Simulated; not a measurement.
# Geometry relaxation of AlRu (part 1 of 2)

AlRu (slab, 6 atoms in the cell), computed with DFT PBEsol, scalar-relativistic, plane waves, PAW, PAW set soft_1, no spin polarisation.

The structure derives from an entry of the Crystallography Open Database. The input holds or restrains some coordinates. Forces given for the steps count only the free coordinates. Figures and captions count atoms from 1; the log counts them from 0 in places.

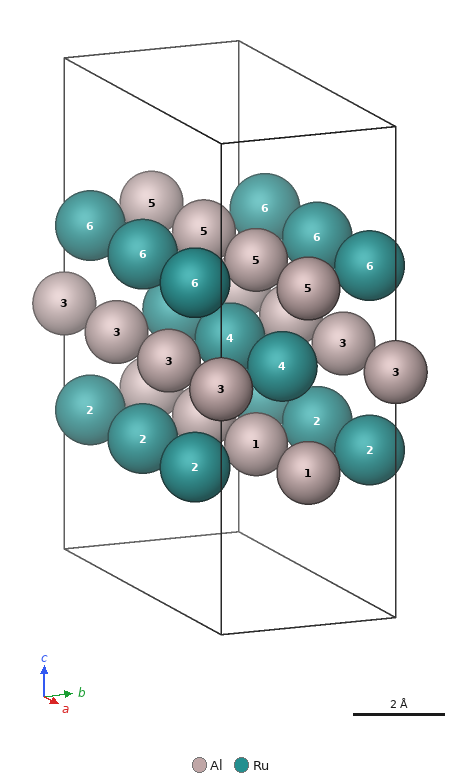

Figure 1. The starting structure (spheres-only view of the 3 × 1 repeat of the cell, with the vacuum cut short, seen slightly off an axis; atoms are numbered from 1 in the order of the input). An atom can appear more than once, as a periodic image.

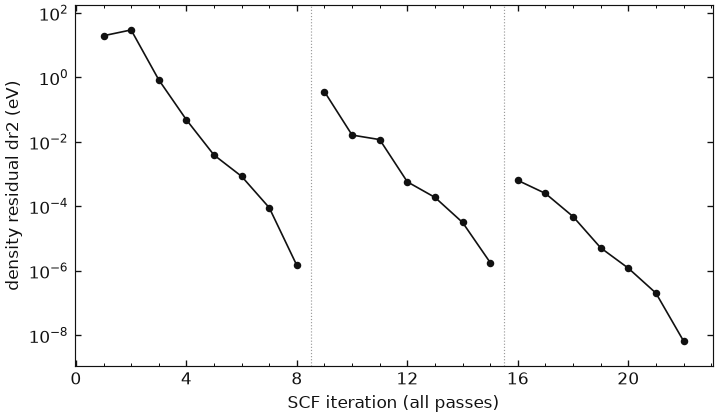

Figure 2. Convergence of the self-consistent field: density residual dr2 against the SCF iteration. The dotted lines part the SCF passes of the relaxation: geometry steps, rejected trials and re-solves on a re-selected basis. The passes take 8, 7 and 7 iterations.

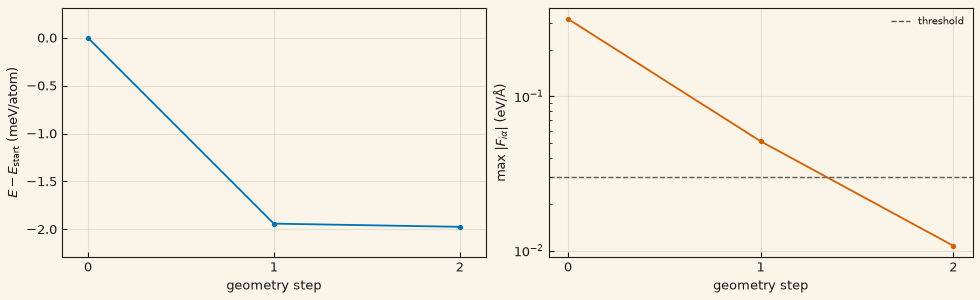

Figure 3. Progress of the restrained relaxation, step by step (the first geometry is step 0 here and step 1 in the log).

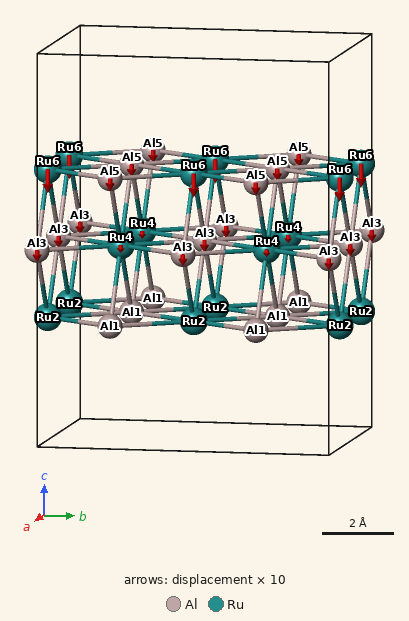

Figure 4. The starting structure with the displacements as red arrows, magnified 10 times (ball-and-stick view of the 2 × 2 repeat of the cell, with the vacuum cut short, seen slightly off an axis). The energy falls by 2.0 meV per atom in 2 geometry steps. Largest force component: 0.32 eV/Å at the start, 0.011 eV/Å at the end. The largest move is that of Ru6, 0.068 Å. Largest moves by element: Ru 0.068 Å, Al 0.036 Å. The cell doesn't change. Distances before and after: Al3–Ru6 2.578 → 2.549 Å, Al1–Ru4 2.578 → 2.559 Å, Ru4–Al5 2.578 → 2.566 Å. (Atoms are counted from 1 in the order of the input.)

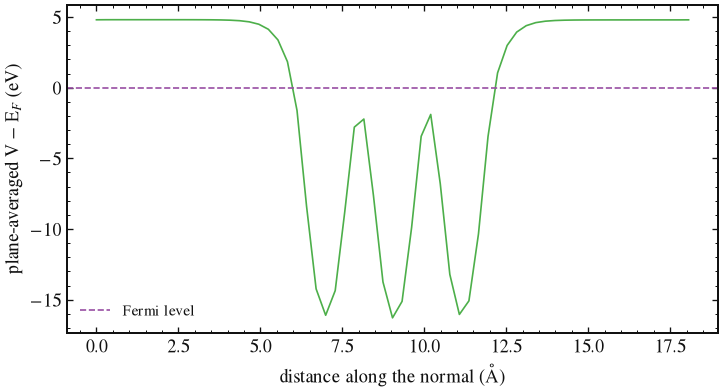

Figure 5. Plane average of the electrostatic potential energy of an electron across the cell, from the Fermi level. The vacuum level lies 4.79 eV above the Fermi level.

The input that produced these results follows, with the program's output.

## Input file
```yaml
crystal:
  lattice:
    - [2.976325096, 0.0, 0.0]
    - [0.0, 4.2091593168, 0.0]
    - [0.0, 0.0, 18.2091593168]
  atoms:
    - { symbol: Al, position: [0.0, 0.5, 0.3844219208] }
    - { symbol: Ru, position: [0.5, 0.0, 0.3844219208] }
    - { symbol: Al, position: [0.0, 0.0, 0.5] }
    - { symbol: Ru, position: [0.5, 0.5, 0.5] }
    - { symbol: Al, position: [0.0, 0.5, 0.6155780792] }
    - { symbol: Ru, position: [0.5, 0.0, 0.6155780792] }
basis:
  ecutwfc: 420
kpoints:
  mp_grid: { grid: [10, 7, 1] }
hamiltonian:
  xc: pbesol
  pseudopotentials: { kind: paw, paw: { folder: soft_1 } }
scf:
  occupations: { method: gaussian, width: 0.1 }
output:
  forces: true
  eigenvalues: true
relax:
  adjacent_minimum: "off"
  f_tol: 0.03
  max_steps: 50
  constraints: [{ sites: [0, 1] }]
efield:
  axis: 3
  dipole_correction: true
  ramp_width: 0.04
```

Launched with:
```bash
dft run input.yaml --threads 1 --pin off --max-ram 3072MiB --backend cpu --events-out ev --progress --plain --runs-dir out
```

## What the program printed
```
Warning: [file] the record states the generating functional pbe (its physics header spells it `PBE`), which answers neither for hamiltonian.xc's functional nor for the pbesol family's — results may be inconsistent (PPs are generated against a specific XC)
Warning: [file] the record states the generating functional pbe (its physics header spells it `PBE`), which answers neither for hamiltonian.xc's functional nor for the pbesol family's — results may be inconsistent (PPs are generated against a specific XC)
Engine: dft, aarch64-unknown-linux-gnu
Pseudopotentials: kind: paw
Pseudopotential: Al, paw, valence charge 3, recommended cutoff 420 eV (normal), [file]
Pseudopotential: Ru, paw, valence charge 16, recommended cutoff 420 eV (normal), [file]
Functional definition: PBEsol
  exchange = pbesol_x
  correlation = pbesol_c
Crystal: 6 atoms, lattice volume = 228.121 Å³
Basis set: ecut = 420 eV, 4419 PW (Γ), exchange–correlation on 40×60×250 points (8 copies of the dense FFT grid, shifted against one another)
Bands: 35, of which v1, the nominal top of the filled ones, is band 29 counted from 1 (28 counted from 0)
Symmetry: 4 space group operations
k-points: 24 of 70
Non-local potential: Al, projectors of the file, l = 0: 2, l = 1: 2, l = 2: 1
Non-local potential: Ru, projectors of the file, l = 0: 3, l = 1: 2, l = 2: 2, l = 3: 1
PAW form: soft (Blöchl's): semilocal exchange-correlation on the pseudo side does not see the compensation charge
PAW frozen core: Al, regenerated for the run's functional, and the local potential with it (the file was generated under x = pbe(κ = 0.804, μ = 0.2195149727645171), c = pbe(β = 0.06672455060314922))
PAW frozen core: Ru, regenerated for the run's functional, and the local potential with it (the file was generated under x = pbe(κ = 0.804, μ = 0.2195149727645171), c = pbe(β = 0.06672455060314922))
PAW one-centre angular grid: Al, 110 points (default); XC on 64 Gauss nodes
PAW one-centre angular grid: Ru, 590 points (default); XC on 64 Gauss nodes
Initial density: superposition of atomic densities (neutral atoms: chi_scale 0, normalization atom)
Initial wavefunctions: pseudopotential atomic-orbital guess
Functional: x = pbesol(κ = 0.804, μ = 0.12345679012345678), c = pbesol(β = 0.046)
SCF iter   1: F=—  HF=-19026.773727 eV  |F-HF|=—  |Δ(HF+E_count)|=         —  Δρ=6.03e-2  dr2=1.97e1  ethr=3.10e-3  p=0.000 e·Å  D=2.71e-14 V/Å  ΔV_dip=-0.00 eV  dr2_dipole=1.76e-7  V_vac-E_F(+/−)=7.25/7.25 eV  ⟨swp⟩=9.4  Hψ=4404  notcnv=0
efield: sawtooth ramp at fractional position 0.9800 (placed from the atoms, in the widest stretch of the axis that holds none; the zero of the levels goes with the place), width 0.0400; the density the first Hamiltonian is built on has a dipole p = 0.000 e·Å; the dipole correction subtracts the counter field D = 2.71e-14 V/Å, which shifts the + side's vacuum level by -0.00 eV against the − side's; the planar-averaged density in the ramp window peaks in size at 4.1e-6 e/Å³
preconditioner: auto → LDOS  [metal: Δε(μ)=0.030 eV  Ē_g=5.498 eV  σ=0.100 eV  W_gap=0.17  n_scr=36 (ndim 8)  ℏωp=14.1 eV  f_vac=0.531  D(μ)=3.84/eV (n_scr^D=20)  β→1.0]
SCF iter   2: F=—  HF=-19028.525802 eV  |F-HF|=—  |Δ(HF+E_count)|=    1.75e0  Δρ=7.53e-2  dr2=2.98e1  ethr=3.10e-3  p=-0.001 e·Å  D=-6.82e-4 V/Å  ΔV_dip=0.01 eV  dr2_dipole=7.21e-5  V_vac-E_F(+/−)=3.73/3.72 eV  ⟨swp⟩=4.2  Hψ=2419  notcnv=0  defer=31
SCF iter   3: F=—  HF=-19023.278799 eV  |F-HF|=—  |Δ(HF+E_count)|=    5.25e0  Δρ=1.67e-2  dr2=8.46e-1  ethr=3.10e-3  p=-0.000 e·Å  D=-1.76e-4 V/Å  ΔV_dip=0.00 eV  dr2_dipole=6.99e-6  V_vac-E_F(+/−)=5.09/5.08 eV  ⟨swp⟩=3.8  Hψ=2187  notcnv=0  defer=25
SCF iter   4: F=—  HF=-19023.121659 eV  |F-HF|=—  |Δ(HF+E_count)|=   1.57e-1  Δρ=4.62e-3  dr2=4.87e-2  ethr=1.48e-3  p=-0.000 e·Å  D=-1.06e-4 V/Å  ΔV_dip=0.00 eV  dr2_dipole=8.70e-7  V_vac-E_F(+/−)=4.89/4.89 eV  ⟨swp⟩=2.7  Hψ=1751  notcnv=0  defer=28
SCF iter   5: F=—  HF=-19023.112705 eV  |F-HF|=—  |Δ(HF+E_count)|=   8.95e-3  Δρ=9.88e-4  dr2=3.92e-3  ethr=8.55e-5  p=-0.000 e·Å  D=-4.34e-5 V/Å  ΔV_dip=0.00 eV  dr2_dipole=2.07e-7  V_vac-E_F(+/−)=4.86/4.86 eV  ⟨swp⟩=2.7  Hψ=1642  notcnv=0  defer=28
SCF iter   6: F=—  HF=-19023.112652 eV  |F-HF|=—  |Δ(HF+E_count)|=   5.33e-5  Δρ=3.20e-4  dr2=8.54e-4  ethr=6.88e-6  p=-0.000 e·Å  D=-1.89e-5 V/Å  ΔV_dip=0.00 eV  dr2_dipole=7.97e-9  V_vac-E_F(+/−)=4.83/4.83 eV  ⟨swp⟩=1.7  Hψ=984  notcnv=0  defer=28
SCF iter   7: F=—  HF=-19023.112665 eV  |F-HF|=—  |Δ(HF+E_count)|=   1.23e-5  Δρ=1.17e-4  dr2=9.10e-5  ethr=1.50e-6  p=-0.000 e·Å  D=-3.38e-6 V/Å  ΔV_dip=0.00 eV  dr2_dipole=1.42e-11  V_vac-E_F(+/−)=4.81/4.81 eV  ⟨swp⟩=1.5  Hψ=883  notcnv=0  defer=28
SCF iter   8: F=-19023.112669 eV  HF=-19023.112668 eV  |F-HF|=5.39e-8  |Δ(HF+E_count)|=   3.98e-6  Δρ=2.11e-5  dr2=1.47e-6  ethr=3.95e-8  p=-0.000 e·Å  D=-9.56e-7 V/Å  ΔV_dip=0.00 eV  dr2_dipole=3.10e-10  V_vac-E_F(+/−)=4.81/4.81 eV  ⟨swp⟩=14.7  Hψ=4614  notcnv=0
SCF 1 converged in 8 iterations: F = -19023.112669 eV  dr2 = 1.47e-6
  greatest PAW one-centre occupation: 1.000 electrons in one spin orbital (limit 2), on the Ru atom at site 3 (counted from 0), in its partial waves of l = 0
relax step   1: F+E_penalty+E_count = -19023.11266854 eV  Δ(F+E_penalty+E_count) = +0.000e0 eV  max|allowed force component| = 3.180e-1 eV/Å  Δτ_max = 0.0000 Å  (8 SCF iters, dr2 threshold 2.25e-5 eV, accepted)
Initial density: handed on by an earlier stage of this run
Initial wavefunctions: those handed on with the density
iter 1 solved again at ethr=6.82e-4 eV; its pass at ethr=3.10e-3 eV (dr2=3.89e-1 eV) is discarded
```

Cost: the PBEsol relaxation behind this (6 atoms in its input) took 53 s of wall time on one thread of Arm Neoverse V2, with a peak memory of 0.45 GiB. The host was shared, so the time is rough. The program was a development build.
